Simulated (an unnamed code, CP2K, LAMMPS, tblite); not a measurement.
## CP2K runs on water on graphene at 300 K (101 atoms)

Wanted: CP2K inputs and outputs for water on graphene at 300 K (101 atoms), checked against a plane-wave reference.

Program: CP2K 2026.2. Level of theory: the method is named at each step. Results are calculated unless marked as measured.

### 1. Set-up

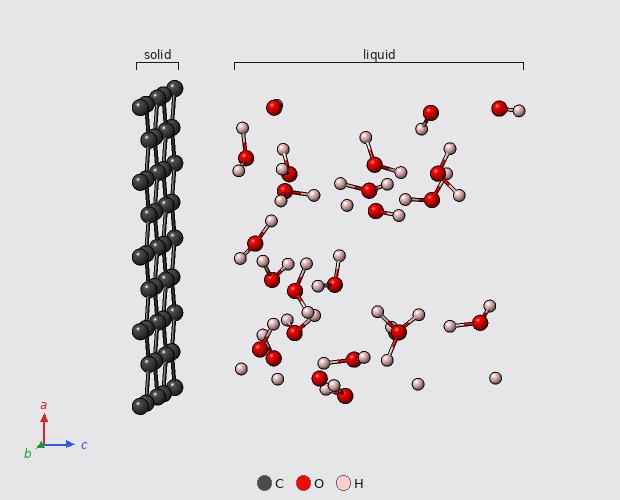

The starting structure, seen from the side, with the c axis across the page (carbon dark grey, oxygen red, hydrogen pink). Bonds to atoms that aren't drawn are left out. Some periodic images of atoms are drawn too.

The cell holds 101 atoms: 32 C, 23 O and 46 H. Its edges and angles: a = 9.840 Å, b = 8.522 Å, c = 19.930 Å, α = 90.0°, β = 90.0°, γ = 90.0°. It derives from C (1 layer(s) of graphene, 4 x 2 rectangular cells, a = 2.46 A). 23 H2O placed at random, at 0.997 g/cm³, on a fixed slab of 1 layer(s) of graphene, 4 x 2 rectangular cells, a = 2.46 Å, under 10 Å of vacuum; overlaps pushed apart, then 10 ps at 400 K with SPC/E water (Berendsen, Grigera and Straatsma, J. Phys. Chem. 91, 6269 (1987)); UFF radii (Rappe et al., J. Am. Chem. Soc. 114, 10024 (1992)) and scaled formal charges on the fixed solid. Snapshot after 20 ps at 300 K and fixed volume. Regions: solid, 32 atoms (32 C); liquid, 69 atoms (23 O and 46 H). Vacuum lies along c.

The yardstick, on the same geometry:

- method: Kohn-Sham DFT, PBE, PAW, plane waves (unnamed code); cutoff 420 eV, Γ point, fermi-dirac smearing of 0.05 eV; PAW set soft_2
- r.m.s. force component: 0.5945 eV/Å
- longest force: 1.579 eV/Å
- SCF cycles: 9
- time: 19 s on 4 threads of Arm Neoverse V1, shared host
- CPU time: 70 s

### 2. PBE, DZVP-UZH, 600/50 Ry, diagonalisation

Method: Kohn-Sham DFT, PBE, GTH-PBE pseudopotentials, Gaussian and plane waves, DZVP-MOLOPT (UZH set), diagonalisation.

input.inp

```
&GLOBAL
  PROJECT cell
  RUN_TYPE ENERGY_FORCE
  PRINT_LEVEL LOW
&END GLOBAL
&FORCE_EVAL
  METHOD QS
  &DFT
    BASIS_SET_FILE_NAME BASIS_MOLOPT_UZH
    POTENTIAL_FILE_NAME POTENTIAL_UZH
    &MGRID
      CUTOFF 600
      REL_CUTOFF 50
      NGRIDS 5
    &END MGRID
    &QS
      EPS_DEFAULT 1.0E-12
    &END QS
    &SCF
      SCF_GUESS ATOMIC
      EPS_SCF 1.0E-06
      MAX_SCF 200
      ADDED_MOS 40
      &DIAGONALIZATION
        ALGORITHM STANDARD
      &END DIAGONALIZATION
      &SMEAR ON
        METHOD FERMI_DIRAC
        ELECTRONIC_TEMPERATURE [K] 580
      &END SMEAR
      &MIXING
        METHOD BROYDEN_MIXING
        ALPHA 0.15
        NBROYDEN 8
      &END MIXING
      &PRINT
        &RESTART OFF
        &END RESTART
      &END PRINT
    &END SCF
    &XC
      &XC_FUNCTIONAL PBE
      &END XC_FUNCTIONAL
    &END XC
    &PRINT
      &MULLIKEN ON
      &END MULLIKEN
      &HIRSHFELD ON
        SHAPE_FUNCTION DENSITY
      &END HIRSHFELD
      &MO ON
        EIGENVALUES T
        OCCUPATION_NUMBERS T
        MO_INDEX_RANGE 145 168
        &EACH
          QS_SCF 0
        &END EACH
        ADD_LAST NUMERIC
      &END MO
    &END PRINT
  &END DFT
  &SUBSYS
    &CELL
      A 9.84000 0.00000 0.00000
      B 0.00000 8.52169 0.00000
      C 0.00000 0.00000 19.92991
    &END CELL
    &TOPOLOGY
      COORD_FILE_NAME structure.xyz
      COORD_FILE_FORMAT XYZ
    &END TOPOLOGY
    &KIND C
      BASIS_SET DZVP-MOLOPT-PBE-GTH-q4
      POTENTIAL GTH-PBE-q4
    &END KIND
    &KIND O
      BASIS_SET DZVP-MOLOPT-PBE-GTH-q6
      POTENTIAL GTH-PBE-q6
    &END KIND
    &KIND H
      BASIS_SET DZVP-MOLOPT-PBE-GTH-q1
      POTENTIAL GTH-PBE-q1
    &END KIND
  &END SUBSYS
  &PRINT
    &FORCES ON
    &END FORCES
  &END PRINT
&END FORCE_EVAL
```

structure.xyz

```xyz
101

C 0.00000 0.00000 0.00000
C 1.23000 0.71011 0.00000
C 1.23000 2.13042 0.00000
C 0.00000 2.84062 0.00000
C 0.00000 4.26084 0.00000
C 1.23000 4.97104 0.00000
C 1.23000 6.39127 0.00000
C 0.00000 7.10138 0.00000
C 2.46000 0.00000 0.00000
C 3.69000 0.71011 0.00000
C 3.69000 2.13042 0.00000
C 2.46000 2.84062 0.00000
C 2.46000 4.26084 0.00000
C 3.69000 4.97104 0.00000
C 3.69000 6.39127 0.00000
C 2.46000 7.10138 0.00000
C 4.92000 0.00000 0.00000
C 6.15000 0.71011 0.00000
C 6.15000 2.13042 0.00000
C 4.92000 2.84062 0.00000
C 4.92000 4.26084 0.00000
C 6.15000 4.97104 0.00000
C 6.15000 6.39127 0.00000
C 4.92000 7.10138 0.00000
C 7.38000 0.00000 0.00000
C 8.61000 0.71011 0.00000
C 8.61000 2.13042 0.00000
C 7.38000 2.84062 0.00000
C 7.38000 4.26084 0.00000
C 8.61000 4.97104 0.00000
C 8.61000 6.39127 0.00000
C 7.38000 7.10138 0.00000
O 2.55151 4.34538 10.70037
H 2.43097 4.42992 9.71145
H 3.04332 3.49909 10.90525
O 2.23152 4.61467 8.04052
H 1.32043 4.81620 7.68099
H 2.92278 4.90551 7.37905
O 2.11245 3.80902 4.48184
H 2.47791 2.94987 4.12370
H 2.72371 4.16165 5.19035
O 3.80631 5.03717 5.97598
H 3.82402 5.93715 5.54051
H 4.74180 4.70073 6.08400
O 6.40436 2.02075 8.79188
H 7.27609 2.04231 9.28136
H 6.45681 2.61778 7.99130
O 7.40785 4.70883 4.42882
H 7.64430 5.67451 4.32120
H 8.18216 4.14256 4.14662
O 1.75378 6.41803 3.68265
H 2.60986 6.62706 4.15539
H 1.66670 5.42789 3.57303
O 9.48596 3.27182 3.73327
H 0.57574 3.60306 3.89371
H 9.49265 2.27333 3.67886
[... 41 atom lines left out ...]
H 7.65404 6.77585 8.39906
O 3.69571 1.64111 3.44568
H 4.16025 0.86504 3.87218
H 4.36325 2.35642 3.23881
```

Command:

```console
OMP_NUM_THREADS=1 mpirun -np 4 cp2k.psmp -i input.inp > output.txt
```

Numbers of over 12 decimals in the logs are rounded to 6 here.

Log:

```text
CP2K| version string:                                       CP2K version 2026.2
 CP2K| Input file name                                                 input.inp
 GLOBAL| Basis set file name                                    BASIS_MOLOPT_UZH
 GLOBAL| Potential file name                                       POTENTIAL_UZH
 GLOBAL| Run type                                                   ENERGY_FORCE
 GLOBAL| Total number of message passing processes                             4
 GLOBAL| Number of threads for this process                                    1
 TOTAL NUMBERS AND MAXIMUM NUMBERS
  Total number of            - Atomic kinds:                                   3
                             - Atoms:                                        101
                             - Shell sets:                                   101
                             - Shells:                                       413
                             - Primitive Cartesian functions:                505
                             - Cartesian basis functions:                   1000
                             - Spherical basis functions:                    945
  Maximum angular momentum of- Orbital basis functions:                        2
                             - Local part of the GTH pseudopotential:          2
                             - Non-local part of the GTH pseudopotential:      0
 SCF PARAMETERS         Density guess:                                    ATOMIC
                        max_scf:                                             200
                        eps_scf:                                        1.00E-06
                        added MOs                                        40    0
                        Mixing method:                            BROYDEN_MIXING
                                                charge density mixing in g-space
                        Smear method:                                FERMI_DIRAC
                        Electronic temperature [K]:                        580.0
                        Electronic temperature [a.u.]:                  1.84E-03
                        Accuracy threshold:                             1.00E-10
 Extrapolation method: initial_guess
 Number of electrons:                                                        312
 Number of occupied orbitals:                                                156
 Number of molecular orbitals:                                               196
 Number of orbital functions:                                                945
 Number of independent orbital functions:                                    945
 SCF WAVEFUNCTION OPTIMIZATION
  Step     Update method      Convergence         Total energy    Change
     1 NoMix/Diag. 0.15E+00    0.81071968      -576.5204514077 -5.77E+02
     2 Broy./Diag. 0.15E+00    0.08259265      -518.5011536131  5.80E+01
     3 Broy./Diag. 0.15E+00    0.17388310      -549.2083139719 -3.07E+01
     4 Broy./Diag. 0.15E+00    0.02661743      -574.6189066012 -2.54E+01
[...]
33 Broy./Diag. 0.15E+00    0.00000189      -578.4166886461  6.13E-05
    34 Broy./Diag. 0.15E+00    0.00000067      -578.4167320060 -4.34E-05
  *** SCF run converged in    34 steps ***
  Electronic density on regular grids:       -312.0000000000        0.0000000000
  Core density on regular grids:              311.9999999998       -0.0000000002
  Total charge density on r-space grids:       -0.0000000002
  Total charge density g-space grids:          -0.0000000002
  Overlap energy of the core charge distribution:               6.26972e-06
  Self energy of the core charge distribution:              -1446.763232
  Core Hamiltonian energy:                                    431.180881
  Hartree energy:                                             590.463751
  Exchange-correlation energy:                               -153.298139
  Electronic entropic energy:                                  -6.6931e-10
  Fermi energy:                                                -0.033719
  Total energy:                                              -578.416732
  Total energy (extrapolated to T->0):                       -578.416732
 MO| EIGENVALUES AND OCCUPATION NUMBERS
 MO|
 MO|  Index      Eigenvalue [a.u.]        Eigenvalue [eV]             Occupation
 MO|    145              -0.139083              -3.784646               2.000000
 MO|    146              -0.136234              -3.707116               2.000000
 MO|    147              -0.134053              -3.647773               2.000000
[...]
MO|    167               0.117343               3.193079               0.000000
 MO|    168               0.128008               3.483276               0.000000
 MO| Sum:                                                             312.000000
 MO| E(Fermi):           -0.033719 a.u.         -0.917538 eV
 !-----------------------------------------------------------------------------!
                     Mulliken Population Analysis
 #  Atom  Element  Kind  Atomic population                           Net charge
       1     C        1          3.997744                              0.002256
       2     C        1          3.999352                              0.000648
       3     C        1          4.004293                             -0.004293
[...]
100     H        3          0.713677                              0.286323
     101     H        3          0.683225                              0.316775
 # Total charge                            312.000000                 -0.000000
 !-----------------------------------------------------------------------------!
 !-----------------------------------------------------------------------------!
                           Hirshfeld Charges
  #Atom  Element  Kind  Ref Charge     Population                    Net charge
      1       C      1       4.000          4.002                        -0.002
      2       C      1       4.000          4.002                        -0.002
      3       C      1       4.000          4.002                        -0.002
[...]
100       H      3       1.000          0.885                         0.115
    101       H      3       1.000          0.892                         0.108
  Total Charge                                                           -0.000
 !-----------------------------------------------------------------------------!
 ENERGY| Total FORCE_EVAL ( QS ) energy [hartree]           -578.416738
 FORCES| Atomic forces [hartree/bohr]
 FORCES|   Atom     x               y               z               |f|
 FORCES|      1 -5.62040468E-05  2.30279379E-02 -4.69693521E-04   2.30327961E-02
 FORCES|      2 -2.24245949E-04 -2.29346662E-02 -8.00712243E-04   2.29497351E-02
 FORCES|      3 -3.23139290E-04  2.27583815E-02 -1.13600696E-04   2.27609589E-02
[...]
FORCES|    100 -6.98542607E-03  1.48348334E-02 -1.02858182E-02   1.93563043E-02
 FORCES|    101 -7.08548982E-03 -6.69783949E-03  1.45704997E-03   9.85840831E-03
 FORCES| Sum     3.79602274E-03  1.76194558E-03 -1.06531357E-02
 FORCES| Total atomic force                                       1.14456778E-02
```

Banners, paths, timers and routine set-up lines are dropped from the logs unmarked, and long logs keep their key lines alone; longer cuts are marked.

Against the reference:

```
r.m.s. force component                  : 0.5545 eV/Å
r.m.s. difference of force components   : 103.4 meV/Å
longest difference of force vectors     : 340.8 meV/Å
force difference over r.m.s. force      : 17.4 %
slope of forces against the reference's : 0.9199
correlation of force components         : 0.9862
```

Length of the force difference by element (eV/Å):

```tsv
element	atoms	mean	most
C	32	0.0067	0.010
H	46	0.20	0.26
O	23	0.23	0.34
```

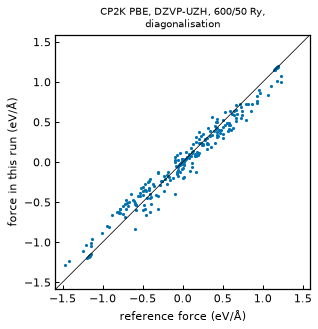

Force components against those of the reference; the line marks equality.

The surroundings of H67, which bears the longest force, nearest first, numbered as they follow in the input and with coordinates relative to it.

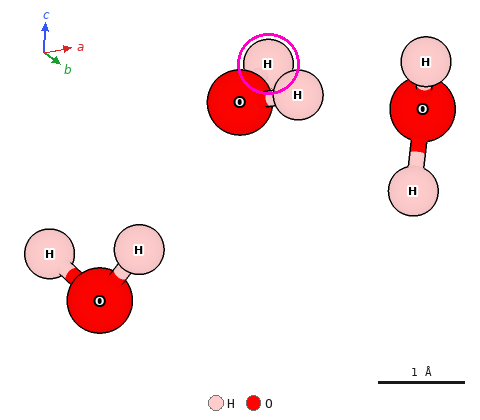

The atoms of the table, within 4.0 Å (arrows a, b, c point along x, y, z); some may hide others; the central atom is ringed.

```tsv
atom	x	y	z	distance (Å)	bonds	Hirshfeld charge (e)	Fx	Fy	Fz (eV/Å)
H67	0.00	0.00	0.00	0.00	1	0.16	0.39	-0.88	-1.01
O66	0.02	-0.67	-0.74	1.00	2	-0.30	-0.20	0.36	0.48
H68	0.96	-0.96	-0.90	1.63	1	0.11	-0.14	0.40	0.34
H91	-1.31	-0.56	-2.36	2.76	1	0.15	-0.52	0.55	0.50
O33	2.76	-1.17	-1.44	3.33	2	-0.29	0.30	-0.66	0.54
O90	-2.10	-0.04	-2.69	3.41	2	-0.20	-0.60	-0.40	0.52
H92	-2.81	-0.03	-1.98	3.44	1	0.19	1.08	-0.28	-0.64
H34	2.64	-1.08	-2.43	3.75	1	0.10	0.32	-0.23	0.16
H35	3.25	-2.02	-1.24	4.02	1	0.16	-0.65	1.01	-0.54
```

Forces lie 17 % from the reference's.

The forces add up to 0.59 eV/Å instead of zero, usually a sign of too coarse a grid.

### 3. GFN1-xTB, diagonalisation

Method: GFN1-xTB tight binding (the program's own implementation), diagonalisation.

input.inp

```
&GLOBAL
  PROJECT cell
  RUN_TYPE ENERGY_FORCE
  PRINT_LEVEL LOW
&END GLOBAL
&FORCE_EVAL
  METHOD QS
  &DFT
    &QS
      METHOD XTB
      &XTB
        GFN_TYPE 1
        DO_EWALD T
        CHECK_ATOMIC_CHARGES F
      &END XTB
    &END QS
    &SCF
      SCF_GUESS ATOMIC
      EPS_SCF 1.0E-06
      MAX_SCF 200
      ADDED_MOS 75
      &DIAGONALIZATION
        ALGORITHM STANDARD
      &END DIAGONALIZATION
      &SMEAR ON
        METHOD FERMI_DIRAC
        ELECTRONIC_TEMPERATURE [K] 580
      &END SMEAR
      &MIXING
        METHOD BROYDEN_MIXING
        ALPHA 0.15
        NBROYDEN 8
      &END MIXING
      &PRINT
        &RESTART OFF
        &END RESTART
      &END PRINT
    &END SCF
    &PRINT
      &MULLIKEN ON
      &END MULLIKEN
    &END PRINT
  &END DFT
  &SUBSYS
    &CELL
      A 9.84000 0.00000 0.00000
      B 0.00000 8.52169 0.00000
      C 0.00000 0.00000 19.92991
    &END CELL
    &COORD
      SCALED
      C 0.00000 0.00000 0.00000
      C 0.12500 0.08333 0.00000
      C 0.12500 0.25000 0.00000
      C 0.00000 0.33334 0.00000
      C 0.00000 0.50000 0.00000
      C 0.12500 0.58334 0.00000
      C 0.12500 0.75000 0.00000
      C 0.00000 0.83333 0.00000
      C 0.25000 0.00000 0.00000
      C 0.37500 0.08333 0.00000
      C 0.37500 0.25000 0.00000
      C 0.25000 0.33334 0.00000
      C 0.25000 0.50000 0.00000
      C 0.37500 0.58334 0.00000
      C 0.37500 0.75000 0.00000
      C 0.25000 0.83333 0.00000
      C 0.50000 0.00000 0.00000
      C 0.62500 0.08333 0.00000
      C 0.62500 0.25000 0.00000
      C 0.50000 0.33334 0.00000
[... 77 atom lines left out ...]
      H 0.77785 0.79513 0.42143
      O 0.37558 0.19258 0.17289
      H 0.42279 0.10151 0.19429
      H 0.44342 0.27652 0.16251
    &END COORD
  &END SUBSYS
  &PRINT
    &FORCES ON
    &END FORCES
  &END PRINT
&END FORCE_EVAL
```

Command:

```console
OMP_NUM_THREADS=1 cp2k.psmp -i input.inp > output.txt
```

Log:

```text
CP2K| version string:                                       CP2K version 2026.2
 CP2K| Input file name                                                 input.inp
 GLOBAL| Basis set file name                                           BASIS_SET
 GLOBAL| Potential file name                                           POTENTIAL
[... lines left out ...]
                        Smear method:                                FERMI_DIRAC
[... lines left out ...]
 Number of electrons:                                                        312
[... lines left out ...]
  Step     Update method    Convergence         Total energy    Change
[... lines left out ...]
  *** SCF run converged in    32 steps ***
[... lines left out ...]
  Fermi energy:                                                -0.353678
  Total energy:                                              -200.982430
  Total energy (extrapolated to T->0):                       -200.982430
[... lines left out ...]
     100     H          3                 0.658238                      0.341762
     101     H          3                 0.641839                      0.358161
 # Total charge                         312.000000                     -0.000000
 ENERGY| Total FORCE_EVAL ( QS ) energy [hartree]           -200.982431
 FORCES| Atomic forces [hartree/bohr]
 FORCES|   Atom     x               y               z               |f|
 FORCES|      1 -8.54206832E-05  1.97747508E-02  1.19202672E-04   1.97752946E-02
 FORCES|      2 -7.29422099E-05 -1.96969137E-02  1.82776960E-04   1.96978968E-02
 FORCES|      3 -4.07497837E-05  1.99052364E-02  2.49424612E-04   1.99068408E-02
[...]
FORCES|    100 -9.34385674E-03  2.34813006E-02 -1.30462355E-02   2.84408755E-02
 FORCES|    101 -1.33822493E-02 -1.86637738E-02  5.37430119E-03   2.35861010E-02
 FORCES| Sum     8.24514068E-15 -5.51642065E-16  2.57866645E-15
 FORCES| Total atomic force                                       8.65656828E-15
```

Numbers from this run, and their distance from the reference:

| Item | Value |
| --- | --- |
| r.m.s. force component | 0.7095 eV/Å |
| r.m.s. difference of force components | 298.5 meV/Å |
| longest difference of force vectors | 948.2 meV/Å |
| force difference over r.m.s. force | 50.22 % |
| slope of forces against the reference's | 1.086 |
| correlation of force components | 0.9101 |

Against the first run (17 %), the force difference from the reference is 50 %; the model has changed, so this is no error of the program alone.

(Continued in part 2 of 2.)

[Also dropped from logs without a mark: logging warnings of Python, and SIESTA's first energy breakdown and zero terms.]

[Logs are printed without paths, hosts, clocks, repeated set-up lines and the standing remarks that a program may print on its own settings, such as how far it seeks lower states.]

[Hosts, paths, dates, database ids (printed as entryN), source tags and the programs' standing remarks are cut or masked in the printed files.]
